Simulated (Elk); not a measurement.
# Density of states of CrCl₃, spin by spin

CrCl₃ (space group R3̄, No. 148), a = 5.996 Å and c = 17.885 Å. Computed with PBE in Elk (4 × 4 × 4 k-points). The cell is a computed one from the Materials Project. Zero is the top of the valence band. The minority spin is drawn downwards.

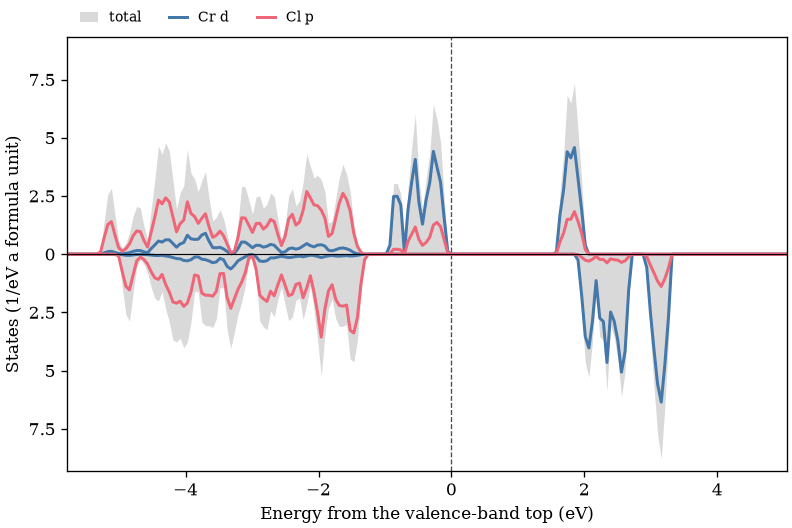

The majority spin holds 3.00 more electrons a formula unit than the minority spin, so the spin moment is 3.00 μB. No states of either spin lie in the 1.6 eV above zero. Centres of the Cr d states: −0.6 eV for the majority spin and 1.9 eV for the minority spin, so exchange splits them by 2.5 eV. PBE without a Hubbard U tends to shrink the gaps of compounds with localised d electrons. Of the few simple magnetic orders tried, parallel moments have the lowest energy. That alone doesn't make CrCl₃ a ferromagnet, since spirals and orders with longer periods weren't among them. The curves by orbital count only what lies inside spheres round the atoms.

The run (Elk, PBE, LAPW, spin-polarised, CrCl3, 8 atoms, k-mesh 4×4×4) took 7 min on 2 threads of Arm Neoverse N1, shared host.
